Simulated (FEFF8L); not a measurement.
# EXAFS of Ga₂S₃ at the S K edge at several temperatures

Ga₂S₃ (space group Cc, No. 9), a = 11.107 Å, b = 6.395 Å, c = 7.021 Å and β = 121.2°. The EXAFS of one S site was computed with FEFF from the structure: scattering paths within 5.5 Å, amplitude factor 1. Left: the oscillations, weighted by k². Right: the size of their Fourier transform over k from 3 to 11.5 1/Å. The nearest neighbours are three Ga at 2.31 to 2.32 Å, 12 S at 3.57 to 3.79 Å, three Ga at 4.22 to 4.25 Å and one Ga at 4.41 Å.

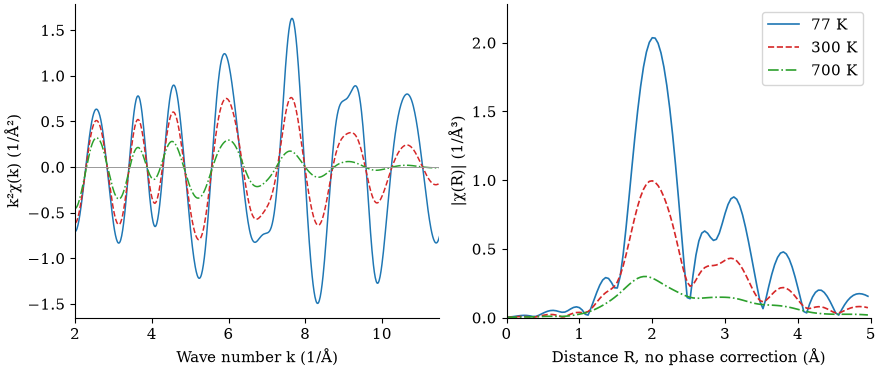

From 77 to 700 K the oscillations between 8 and 12 1/Å shrink to 5 % of their size, and the transform's peak at 2.02 Å, the highest at 77 K, to 15 %. The thermal motion of the atoms smears the distances, which damps the signal more the larger k is. Its size comes from a correlated Debye model with an assumed Debye temperature of 350 K, not from measured or computed vibrations. One Debye temperature serves for all pairs, so stiff bonds are damped too much and soft ones too little. The atoms keep the same mean places at all temperatures: expansion and changes of structure are left out.

Measured cost of the runs behind these results (FEFF8L, Ga2S3, core hole full), all on 1 thread of Arm Neoverse V1, shared host:

| run | runs | wall time |
| --- | --- | --- |
| EXAFS paths | 1 | 0.52 s |
| EXAFS from stored paths | 2 | 0.07 s each |

Each time is that of one step. Some steps read the files of earlier runs, which need not all be listed here.
